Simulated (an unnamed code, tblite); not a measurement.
**The cluster Cr2O2−: spin-state energies by level**

Is the doublet the ground state of the cluster Cr2O2−? Other spin states are computed and compared level by level.

Method: as each input shows; program: unnamed code, Gaussian basis.

The runs, in order: quartet, relaxed (GFN1-xTB, GFN2-xTB, PBE0-D4/def2-TZVPD, PBE-D4/def2-TZVPD, r2SCAN-D4/def2-TZVPD, CAM-B3LYP-D4/def2-TZVPD, HSE06-D4/def2-TZVPD, B2PLYP/def2-TZVPD, HF/def2-TZVPD, B3LYP-D4/def2-TZVPD, LC-ωPBE(0.10)/def2-TZVPD, LC-ωPBE(0.15)/def2-TZVPD, LC-ωPBE(0.20)/def2-TZVPD, LC-ωPBE(0.30)/def2-TZVPD, MP2/def2-TZVPD, RPA/def2-TZVPD); sextet, relaxed (GFN1-xTB, GFN2-xTB, PBE0-D4/def2-TZVPD, PBE-D4/def2-TZVPD, r2SCAN-D4/def2-TZVPD, CAM-B3LYP-D4/def2-TZVPD, HSE06-D4/def2-TZVPD, B2PLYP/def2-TZVPD, HF/def2-TZVPD, B3LYP-D4/def2-TZVPD, LC-ωPBE(0.10)/def2-TZVPD, LC-ωPBE(0.15)/def2-TZVPD, LC-ωPBE(0.20)/def2-TZVPD, LC-ωPBE(0.30)/def2-TZVPD, CCSD(T)/def2-SVPD, MP2/def2-TZVPD, RPA/def2-TZVPD); the doublet's energies come from earlier runs.

2 further runs of the same task are left out: 2 for a known fault of the program.

## Step 1: The geometry

The geometry is that of the doublet, from an earlier relaxation (PBE-D4/def2-SVPD). At that level it is the lowest of the isomers that a small search found.

4 atoms, charge -1, spin multiplicity 2.

Atoms are counted from 1 here; the program's logs count them from 0.

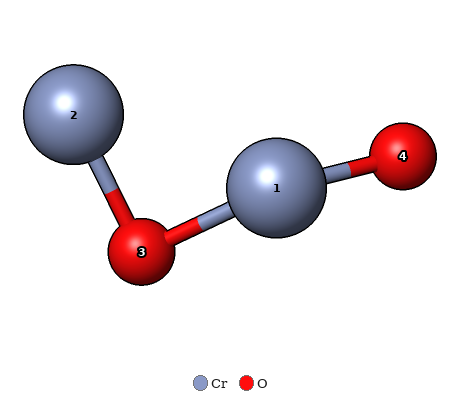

The structure; chromium light blue, oxygen red; atoms are numbered from 1 in the order of the file.

No spin-orbit coupling is included. The ion is computed in the gas phase, without counter-ions or solvent.

## Step 2: Relaxing the quartet

Contents of in.yaml:

```yaml
crystal:
  periodic: [false, false, false]
  atoms:
    - {symbol: Cr, position_ang: [-0.705761, -0.071041, 0.316557]}
    - {symbol: Cr, position_ang: [1.463983, 1.162747, -0.120988]}
    - {symbol: O, position_ang: [0.256100, 0.432389, -1.194808]}
    - {symbol: O, position_ang: [-1.014322, -1.524095, 0.999239]}
basis:
  gaussian: {orbitals: def2-SVPD}
total_charge: -1
magnetization: {spin_polarized: true, initial_magnetization: 3}
hamiltonian: {xc: pbe, dispersion: d4}
scf: {lower_state_search: "off"}
output: {orbitals: {seedname: orbitals}}
relax: {f_tol: 0.02, max_steps: 100}
```

The run is started by

```bash
dft run in.yaml --threads 4 --pin off --events-out ev --progress --plain --max-ram 3916MiB
```

What it wrote, cut to the lines that bear on the results:

```text
Functional definition: PBE
  name "PBE"
  cite "Perdew, Burke & Ernzerhof, Phys. Rev. Lett. 77, 3865 (1996) doi:10.1103/PhysRevLett.77.3865"
  parent pbe
[...]
1160 factors; their error is unknown
[...]
mean field -60912.55578889 eV, -2238.4951372284 hartree, gradient 7.3e-6 eV, S^2 6.080058; 0 other end points of the search recorded, 0 dependent functions left out
[...]
reference -60912.55583199 eV, -2238.4951388123 hartree; 34, 31 occupied and 80, 83 virtual orbitals, 1160 factors
relax step   1: F+E_penalty+E_count = -60912.69097570 eV  Δ(F+E_penalty+E_count) = +0.000e0 eV  max|allowed force component| = 2.376e0 eV/Å  Δτ_max = 0.0000 Å  (80 SCF iters, accepted)
[...]
relax step   8: F+E_penalty+E_count = -60913.13793761 eV  Δ(F+E_penalty+E_count) = -6.774e-5 eV  max|allowed force component| = 7.485e-3 eV/Å  Δτ_max = 0.0084 Å  (28 SCF iters, accepted)
Total energy: -60913.13798134 eV, -2238.5165324063 hartree
Atom 0 at    -0.686525    -0.081116     0.230367 Å, force     0.007485    -0.004168    -0.006999 eV/Å
Atom 1 at     1.567835     1.182422    -0.030327 Å, force    -0.001104    -0.000058     0.000386 eV/Å
Atom 2 at     0.100323     0.378343    -1.199248 Å, force    -0.004124     0.001151     0.005110 eV/Å
Atom 3 at    -0.981633    -1.479648     0.999207 Å, force    -0.002258     0.003074     0.001503 eV/Å
Dipole moment:     0.019473     0.226445    -0.311843 e Å
Checks for a lower state left out: stability, starts, cluster_reference, orbital_swaps, neighbouring_geometries, increment
```

It took 16 s on 4 threads of Arm Neoverse V2, shared host.

Relaxation path:

```csv
step,energy from step 1 (eV),largest force component (eV/Å)
1,0.0000,2.3759
2,-0.2087,1.9055
3,-0.3851,1.5589
4,-0.4335,0.3932
5,-0.4449,0.0915
6,-0.4466,0.0320
7,-0.4469,0.0301
8,-0.4470,0.0075
```

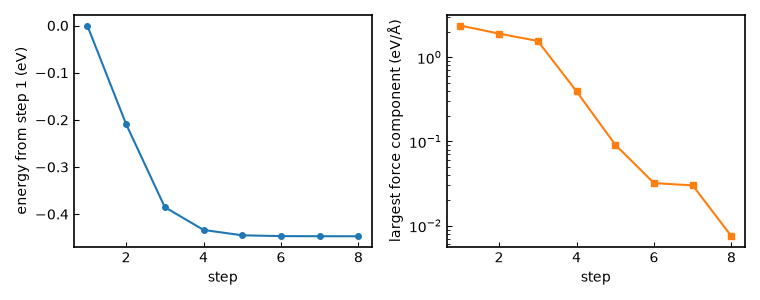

Energy and force, step by step.

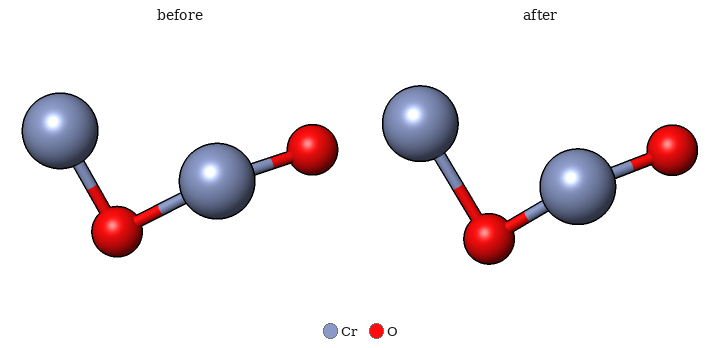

The geometry before (left) and after (right).

Close pairs (by a distance rule), those that changed most:

| bond | before (Å) | after (Å) | change (Å) |
| --- | --- | --- | --- |
| Cr2–O3 | 1.774 | 2.041 | +0.268 |
| Cr1–O3 | 1.861 | 1.695 | -0.166 |
| Cr1–Cr2 | 2.534 | 2.597 | +0.063 |
| Cr1–O4 | 1.635 | 1.623 | -0.012 |

## Step 3: Quartet, first pass, PBE0-D4/def2-SVP

start.molden holds the orbitals of an earlier run on this state, given as this run's starting guess.

Contents of in.yaml:

```yaml
crystal:
  periodic: [false, false, false]
  atoms:
    - {symbol: Cr, position_ang: [-0.686525, -0.081116, 0.230367]}
    - {symbol: Cr, position_ang: [1.567835, 1.182422, -0.030327]}
    - {symbol: O, position_ang: [0.100323, 0.378343, -1.199248]}
    - {symbol: O, position_ang: [-0.981633, -1.479648, 0.999207]}
basis:
  gaussian: {orbitals: def2-SVP, initial_orbitals: start.molden}
total_charge: -1
magnetization: {spin_polarized: true, initial_magnetization: 3}
hamiltonian: {xc: pbe0, dispersion: d4}
output: {orbitals: {seedname: orbitals}}
```

The command is unchanged.

What it wrote, cut to the lines that bear on the results:

```text
Functional definition: PBE0
  name "PBE0"
  cite "Adamo & Barone, J. Chem. Phys. 110, 6158 (1999) doi:10.1063/1.478522"
  cite "Perdew, Burke & Ernzerhof, Phys. Rev. Lett. 77, 3865 (1996) doi:10.1103/PhysRevLett.77.3865"
  parent pbe
[...]
964 factors; integrals over basis functions are off by at most 7.6e-4 eV
[...]
mean field -60911.31711650 eV, -2238.4496168577 hartree, gradient 2.5e-5 eV, S^2 6.462852; 9 other end points of the search recorded, 0 dependent functions left out
reference -60911.31715593 eV, -2238.4496183067 hartree; 34, 31 occupied and 56, 59 virtual orbitals, 964 factors
Total energy: -60911.43257828 eV, -2238.4538599998 hartree
```

Wall time 22 s (4 threads of Arm Neoverse V2, shared host).

HOMO 0.65 eV, LUMO 2.88 eV (over both spins); ⟨S²⟩ 6.463 (pure: 3.75). Doubts: spin contamination, highest occupied level lies above zero.

## Step 4: Quartet, GFN1-xTB

Tight binding, by tblite at 300 K electronic temperature and without a spin-polarisation term:

```python
tblite.interface.Calculator('GFN1-xTB', numbers, positions, charge=-1, uhf=3).singlepoint()
```

Energy -361.3169 eV.

## Step 5: Quartet, GFN2-xTB

Tight binding, by tblite at 300 K electronic temperature and without a spin-polarisation term:

```python
tblite.interface.Calculator('GFN2-xTB', numbers, positions, charge=-1, uhf=3).singlepoint()
```

Energy -331.8807 eV.

## Step 6: Quartet, PBE0-D4/def2-TZVPD

in.yaml: that of step 3 with these lines changed.

```diff
@@ -8,3 +8,3 @@
 basis:
-  gaussian: {orbitals: def2-SVP, initial_orbitals: start.molden}
+  gaussian: {orbitals: def2-TZVPD, initial_orbitals: start.molden}
 total_charge: -1
@@ -12,2 +12,3 @@
 hamiltonian: {xc: pbe0, dispersion: d4}
+scf: {omitted_lower_state_checks: [starts]}
 output: {orbitals: {seedname: orbitals}}
```

Same command.

What it wrote, cut to the lines that bear on the results:

```text
Functional definition: PBE0
  name "PBE0"
  cite "Adamo & Barone, J. Chem. Phys. 110, 6158 (1999) doi:10.1063/1.478522"
  cite "Perdew, Burke & Ernzerhof, Phys. Rev. Lett. 77, 3865 (1996) doi:10.1103/PhysRevLett.77.3865"
  parent pbe
[...]
1360 factors; their error is unknown
[...]
mean field -60924.93023087 eV, -2238.9498895835 hartree, gradient 3.7e-5 eV, S^2 6.438255; 0 other end points of the search recorded, 0 dependent functions left out
reference -60924.93026655 eV, -2238.9498908948 hartree; 34, 31 occupied and 142, 145 virtual orbitals, 1360 factors
Total energy: -60925.04568890 eV, -2238.9541325878 hartree
Checks for a lower state left out: starts
```

It took 6.5 s on 4 threads of Arm Neoverse V2, shared host; peak memory 0.61 GiB.

HOMO 0.03 eV, LUMO 2.04 eV (over both spins); ⟨S²⟩ 6.438 (pure: 3.75). Doubts: spin contamination, highest occupied level lies above zero.

## Step 7: Quartet, PBE-D4/def2-TZVPD

in.yaml: that of step 6 with these lines changed.

```diff
@@ -11,3 +11,3 @@
 magnetization: {spin_polarized: true, initial_magnetization: 3}
-hamiltonian: {xc: pbe0, dispersion: d4}
+hamiltonian: {xc: pbe, dispersion: d4}
 scf: {omitted_lower_state_checks: [starts]}
```

The command is unchanged.

What it wrote, cut to the lines that bear on the results:

```text
Functional definition: PBE
  name "PBE"
  cite "Perdew, Burke & Ernzerhof, Phys. Rev. Lett. 77, 3865 (1996) doi:10.1103/PhysRevLett.77.3865"
  parent pbe
[...]
1252 factors; their error is unknown
[...]
mean field -60925.60721637 eV, -2238.9747683416 hartree, gradient 2.3e-5 eV, S^2 6.110160; 0 other end points of the search recorded, 0 dependent functions left out
reference -60925.60726314 eV, -2238.9747700607 hartree; 34, 31 occupied and 142, 145 virtual orbitals, 1252 factors
Total energy: -60925.74370982 eV, -2238.9797843835 hartree
Checks for a lower state left out: starts
```

Run time: 3.8 s. Hardware: 4 threads of Arm Neoverse V2, shared host.

HOMO 0.77 eV, LUMO 1.29 eV (over both spins); ⟨S²⟩ 6.110 (pure: 3.75). Doubts: spin contamination, highest occupied level lies above zero.

## Step 8: Quartet, r2SCAN-D4/def2-TZVPD

in.yaml: that of step 7 with these lines changed.

```diff
@@ -11,3 +11,3 @@
 magnetization: {spin_polarized: true, initial_magnetization: 3}
-hamiltonian: {xc: pbe, dispersion: d4}
+hamiltonian: {xc: r2scan, dispersion: d4}
 scf: {omitted_lower_state_checks: [starts]}
```

Same command.

What it wrote, cut to the lines that bear on the results:

```text
Functional definition: r2SCAN
  name "r2SCAN"
  cite "Furness, Kaplan, Ning, Perdew & Sun, J. Phys. Chem. Lett. 11, 8208 (2020) doi:10.1021/acs.jpclett.0c02405"
  cite "Furness, Kaplan, Ning, Perdew & Sun, J. Phys. Chem. Lett. 11, 9248 (2020) doi:10.1021/acs.jpclett.0c03077"
  parent r2scan
[...]
1252 factors; their error is unknown
[...]
mean field -60938.64724680 eV, -2239.4539806213 hartree, gradient 2.3e-5 eV, S^2 6.365533; 0 other end points of the search recorded, 0 dependent functions left out
reference -60938.64728228 eV, -2239.4539819253 hartree; 34, 31 occupied and 142, 145 virtual orbitals, 1252 factors
Total energy: -60938.67563751 eV, -2239.4550239607 hartree
Checks for a lower state left out: starts
```

It took 9 s on 4 threads of Arm Neoverse V2, shared host.

HOMO 0.69 eV, LUMO 1.30 eV (over both spins); ⟨S²⟩ 6.366 (pure: 3.75). Doubts: spin contamination, highest occupied level lies above zero.

## Step 9: Quartet, CAM-B3LYP-D4/def2-TZVPD

in.yaml: that of step 8 with these lines changed.

```diff
@@ -11,3 +11,3 @@
 magnetization: {spin_polarized: true, initial_magnetization: 3}
-hamiltonian: {xc: r2scan, dispersion: d4}
+hamiltonian: {xc: {name: CAM-B3LYP}, dispersion: d4}
 scf: {omitted_lower_state_checks: [starts]}
```

Same command.

What it wrote, cut to the lines that bear on the results:

```text
Functional definition: CAM-B3LYP
  name "CAM-B3LYP"
  cite "Yanai, Tew & Handy, Chem. Phys. Lett. 393, 51 (2004) doi:10.1016/j.cplett.2004.06.011"
  cite "Iikura, Tsuneda, Yanai & Hirao, J. Chem. Phys. 115, 3540 (2001) doi:10.1063/1.1383587"
  cite "Becke, Phys. Rev. A 38, 3098 (1988) doi:10.1103/PhysRevA.38.3098"
  cite "Lee, Yang & Parr, Phys. Rev. B 37, 785 (1988) doi:10.1103/PhysRevB.37.785"
[...]
1342 factors; their error is unknown
322 factors; integrals over basis functions are off by at most 4.0e-5 eV
[...]
mean field -60941.92724321 eV, -2239.5745182660 hartree, gradient 2.7e-5 eV, S^2 6.413902; 0 other end points of the search recorded, 0 dependent functions left out
reference -60941.92734758 eV, -2239.5745221017 hartree; 34, 31 occupied and 142, 145 virtual orbitals, 1342 factors
Total energy: -60942.04778553 eV, -2239.5789481146 hartree
Checks for a lower state left out: starts
```

Wall time 10 s (4 threads of Arm Neoverse V2, shared host); peak memory 0.75 GiB.

From the report: HOMO -0.94 eV, LUMO 2.64 eV (over both spins); ⟨S²⟩ 6.414 (pure: 3.75). Doubts: spin contamination.

## Step 10: Quartet, HSE06-D4/def2-TZVPD

in.yaml: that of step 9 with these lines changed.

```diff
@@ -11,3 +11,3 @@
 magnetization: {spin_polarized: true, initial_magnetization: 3}
-hamiltonian: {xc: {name: CAM-B3LYP}, dispersion: d4}
+hamiltonian: {xc: hse06, dispersion: d4}
 scf: {omitted_lower_state_checks: [starts]}
```

Launched as before.

What it wrote, cut to the lines that bear on the results:

```text
Functional definition: HSE06
  name "HSE06"
  cite "Heyd, Scuseria & Ernzerhof, J. Chem. Phys. 118, 8207 (2003) doi:10.1063/1.1564060"
  cite "Krukau, Vydrov, Izmaylov & Scuseria, J. Chem. Phys. 125, 224106 (2006) doi:10.1063/1.2404663"
  cite "Heyd & Scuseria, J. Chem. Phys. 120, 7274 (2004) doi:10.1063/1.1668634"
  cite "Ernzerhof & Perdew, J. Chem. Phys. 109, 3313 (1998) doi:10.1063/1.476928"
[...]
1360 factors; their error is unknown
85 factors; integrals over basis functions are off by at most 3.3e-5 eV
[...]
mean field -60924.36642275 eV, -2238.9291700173 hartree, gradient 2.6e-5 eV, S^2 6.432567; 0 other end points of the search recorded, 0 dependent functions left out
reference -60924.36647013 eV, -2238.9291717584 hartree; 34, 31 occupied and 142, 145 virtual orbitals, 1360 factors
Total energy: -60924.47626704 eV, -2238.9332067206 hartree
Checks for a lower state left out: starts
```

Run time: 6 s. Hardware: 4 threads of Arm Neoverse V2, shared host; peak memory 0.64 GiB.

HOMO 0.40 eV, LUMO 1.72 eV (over both spins); ⟨S²⟩ 6.433 (pure: 3.75). Doubts: spin contamination, highest occupied level lies above zero.

## Step 11: Quartet, B2PLYP/def2-TZVPD

in.yaml: that of step 10 with these lines changed.

```diff
@@ -11,4 +11,3 @@
 magnetization: {spin_polarized: true, initial_magnetization: 3}
-hamiltonian: {xc: hse06, dispersion: d4}
+hamiltonian: {xc: {name: B2PLYP}}
 scf: {omitted_lower_state_checks: [starts]}
-output: {orbitals: {seedname: orbitals}}
```

Same command.

What it wrote, cut to the lines that bear on the results:

```text
Functional definition: B2PLYP
  name "B2PLYP"
  cite "Grimme, J. Chem. Phys. 124, 034108 (2006) doi:10.1063/1.2148954"
  cite "Becke, Phys. Rev. A 38, 3098 (1988) doi:10.1103/PhysRevA.38.3098"
  cite "Lee, Yang & Parr, Phys. Rev. B 37, 785 (1988) doi:10.1103/PhysRevB.37.785"
[...]
1411 factors; integrals over basis functions are off by at most 7.0e-4 eV
[...]
mean field -60915.25049741 eV, -2238.5941659401 hartree, gradient 2.2e-6 eV, S^2 6.635437; 0 other end points of the search recorded, 0 dependent functions left out
12 core orbitals not correlated: weight in the atoms' cores, before any rotation towards them, 1.000 or more for the frozen orbitals, at most 0.000 for the correlated occupied ones
reference -60915.25063640 eV, -2238.5941710479 hartree; 22, 19 occupied and 142, 145 virtual orbitals, 1411 factors
second order -47.06068068 eV of doubles, -0.00000000 eV of singles
Total energy: -60927.95702019 eV, -2239.0611220393 hartree
Checks for a lower state left out: starts
```

Run time: 11 s. Hardware: 4 threads of Arm Neoverse V2, shared host; peak memory 0.59 GiB.

⟨S²⟩ 6.635 (pure: 3.75). Doubts: spin contamination.

## Step 12: Quartet, HF/def2-TZVPD

in.yaml: that of step 11 with these lines changed.

```diff
@@ -11,3 +11,4 @@
 magnetization: {spin_polarized: true, initial_magnetization: 3}
-hamiltonian: {xc: {name: B2PLYP}}
+hamiltonian: {xc: hf}
 scf: {omitted_lower_state_checks: [starts]}
+output: {orbitals: {seedname: orbitals}}
```

Launched as before.

What it wrote, cut to the lines that bear on the results:

```text
Functional definition: HF
  name "HF"
  cite "Fock, Z. Phys. 61, 126 (1930) doi:10.1007/BF01340294"
  parent pbe
[...]
1602 factors; their error is unknown
[...]
mean field -60856.22851211 eV, -2236.4251479869 hartree, gradient 1.4e-5 eV, S^2 7.483789; 0 other end points of the search recorded, 0 dependent functions left out
reference -60856.22851211 eV, -2236.4251479869 hartree; 34, 31 occupied and 142, 145 virtual orbitals, 1602 factors
Total energy: -60856.22851211 eV, -2236.4251479869 hartree
Checks for a lower state left out: starts
```

Wall time 9.5 s (4 threads of Arm Neoverse V2, shared host); peak memory 0.88 GiB.

From the report: HOMO -1.20 eV, LUMO 3.66 eV (over both spins); ⟨S²⟩ 7.484 (pure: 3.75). Doubts: spin contamination.

## Step 13: Quartet, B3LYP-D4/def2-TZVPD

in.yaml: that of step 12 with these lines changed.

```diff
@@ -11,3 +11,3 @@
 magnetization: {spin_polarized: true, initial_magnetization: 3}
-hamiltonian: {xc: hf}
+hamiltonian: {xc: {name: B3LYP}, dispersion: d4}
 scf: {omitted_lower_state_checks: [starts]}
```

Same command.

What it wrote, cut to the lines that bear on the results:

```text
Functional definition: B3LYP
  name "B3LYP"
  cite "Stephens, Devlin, Chabalowski & Frisch, J. Phys. Chem. 98, 11623 (1994) doi:10.1021/j100096a001"
  cite "Becke, Phys. Rev. A 38, 3098 (1988) doi:10.1103/PhysRevA.38.3098"
  cite "Lee, Yang & Parr, Phys. Rev. B 37, 785 (1988) doi:10.1103/PhysRevB.37.785"
  cite "Vosko, Wilk & Nusair, Can. J. Phys. 58, 1200 (1980) doi:10.1139/p80-159"
[...]
1342 factors; their error is unknown
[...]
mean field -60942.12949907 eV, -2239.5819510320 hartree, gradient 2.1e-5 eV, S^2 6.297210; 0 other end points of the search recorded, 0 dependent functions left out
reference -60942.12971578 eV, -2239.5819589956 hartree; 34, 31 occupied and 142, 145 virtual orbitals, 1342 factors
Total energy: -60942.35582286 eV, -2239.5902682775 hartree
Checks for a lower state left out: starts
```

It took 7 s on 4 threads of Arm Neoverse V2, shared host; peak memory 0.61 GiB.

HOMO 0.19 eV, LUMO 1.77 eV (over both spins); ⟨S²⟩ 6.297 (pure: 3.75). Doubts: spin contamination, highest occupied level lies above zero.

## Step 14: Quartet, LC-ωPBE(0.10)/def2-TZVPD

in.yaml: that of step 13 with these lines changed.

```diff
@@ -11,3 +11,3 @@
 magnetization: {spin_polarized: true, initial_magnetization: 3}
-hamiltonian: {xc: {name: B3LYP}, dispersion: d4}
+hamiltonian: {xc: {name: LC-wPBE, parameters: {omega: 0.1/bohr}}}
 scf: {omitted_lower_state_checks: [starts]}
```

Same command.

What it wrote, cut to the lines that bear on the results:

```text
Functional definition: LC-wPBE
  name "LC-wPBE"
  cite "Vydrov & Scuseria, J. Chem. Phys. 125, 234109 (2006) doi:10.1063/1.2409292"
  cite "Heyd & Scuseria, J. Chem. Phys. 120, 7274 (2004) doi:10.1063/1.1668634"
  cite "Ernzerhof & Perdew, J. Chem. Phys. 109, 3313 (1998) doi:10.1063/1.476928"
  cite "Perdew, Burke & Ernzerhof, Phys. Rev. Lett. 77, 3865 (1996) doi:10.1103/PhysRevLett.77.3865"
  parent pbe
[...]
  with omega = 0.1/bohr from the input
[...]
1252 factors; their error is unknown
68 factors; integrals over basis functions are off by at most 3.2e-5 eV
[...]
mean field -60927.82150021 eV, -2239.0561417722 hartree, gradient 2.7e-5 eV, S^2 6.145697; 0 other end points of the search recorded, 0 dependent functions left out
reference -60927.82150032 eV, -2239.0561417760 hartree; 34, 31 occupied and 142, 145 virtual orbitals, 1252 factors
Total energy: -60927.82150032 eV, -2239.0561417760 hartree
Checks for a lower state left out: starts
```

Run time: 7 s. Hardware: 4 threads of Arm Neoverse V2, shared host.

Report: HOMO -0.63 eV, LUMO 2.57 eV (over both spins); ⟨S²⟩ 6.146 (pure: 3.75). Doubts: spin contamination.

## Step 15: Quartet, LC-ωPBE(0.15)/def2-TZVPD

in.yaml: that of step 14 with these lines changed.

```diff
@@ -11,3 +11,3 @@
 magnetization: {spin_polarized: true, initial_magnetization: 3}
-hamiltonian: {xc: {name: LC-wPBE, parameters: {omega: 0.1/bohr}}}
+hamiltonian: {xc: {name: LC-wPBE, parameters: {omega: 0.15/bohr}}}
 scf: {omitted_lower_state_checks: [starts]}
```

The command is unchanged.

What it wrote, cut to the lines that bear on the results:

```text
Functional definition: LC-wPBE
  name "LC-wPBE"
  cite "Vydrov & Scuseria, J. Chem. Phys. 125, 234109 (2006) doi:10.1063/1.2409292"
  cite "Heyd & Scuseria, J. Chem. Phys. 120, 7274 (2004) doi:10.1063/1.1668634"
  cite "Ernzerhof & Perdew, J. Chem. Phys. 109, 3313 (1998) doi:10.1063/1.476928"
  cite "Perdew, Burke & Ernzerhof, Phys. Rev. Lett. 77, 3865 (1996) doi:10.1103/PhysRevLett.77.3865"
  parent pbe
[...]
  with omega = 0.15/bohr from the input
[...]
1252 factors; their error is unknown
173 factors; integrals over basis functions are off by at most 6.1e-5 eV
[...]
mean field -60927.88704191 eV, -2239.0585503852 hartree, gradient 2.6e-5 eV, S^2 6.223543; 0 other end points of the search recorded, 0 dependent functions left out
reference -60927.88704196 eV, -2239.0585503867 hartree; 34, 31 occupied and 142, 145 virtual orbitals, 1252 factors
Total energy: -60927.88704196 eV, -2239.0585503867 hartree
Checks for a lower state left out: starts
```

Wall time 7.5 s (4 threads of Arm Neoverse V2, shared host).

Report: HOMO -1.13 eV, LUMO 2.93 eV (over both spins); ⟨S²⟩ 6.224 (pure: 3.75). Doubts: spin contamination.

## Step 16: Quartet, LC-ωPBE(0.20)/def2-TZVPD

in.yaml: that of step 15 with these lines changed.

```diff
@@ -11,3 +11,3 @@
 magnetization: {spin_polarized: true, initial_magnetization: 3}
-hamiltonian: {xc: {name: LC-wPBE, parameters: {omega: 0.15/bohr}}}
+hamiltonian: {xc: {name: LC-wPBE, parameters: {omega: 0.2/bohr}}}
 scf: {omitted_lower_state_checks: [starts]}
```

The command is unchanged.

What it wrote, cut to the lines that bear on the results:

```text
Functional definition: LC-wPBE
  name "LC-wPBE"
  cite "Vydrov & Scuseria, J. Chem. Phys. 125, 234109 (2006) doi:10.1063/1.2409292"
  cite "Heyd & Scuseria, J. Chem. Phys. 120, 7274 (2004) doi:10.1063/1.1668634"
  cite "Ernzerhof & Perdew, J. Chem. Phys. 109, 3313 (1998) doi:10.1063/1.476928"
  cite "Perdew, Burke & Ernzerhof, Phys. Rev. Lett. 77, 3865 (1996) doi:10.1103/PhysRevLett.77.3865"
  parent pbe
[...]
  with omega = 0.2/bohr from the input
[...]
1252 factors; their error is unknown
228 factors; integrals over basis functions are off by at most 9.9e-6 eV
[...]
mean field -60927.90721935 eV, -2239.0592918923 hartree, gradient 2.3e-5 eV, S^2 6.304443; 0 other end points of the search recorded, 0 dependent functions left out
reference -60927.90721937 eV, -2239.0592918931 hartree; 34, 31 occupied and 142, 145 virtual orbitals, 1252 factors
Total energy: -60927.90721937 eV, -2239.0592918931 hartree
Checks for a lower state left out: starts
```

It took 6 s on 4 threads of Arm Neoverse V2, shared host.

HOMO -1.48 eV, LUMO 3.16 eV (over both spins); ⟨S²⟩ 6.304 (pure: 3.75). Doubts: spin contamination.

[end of part 1 of 3]
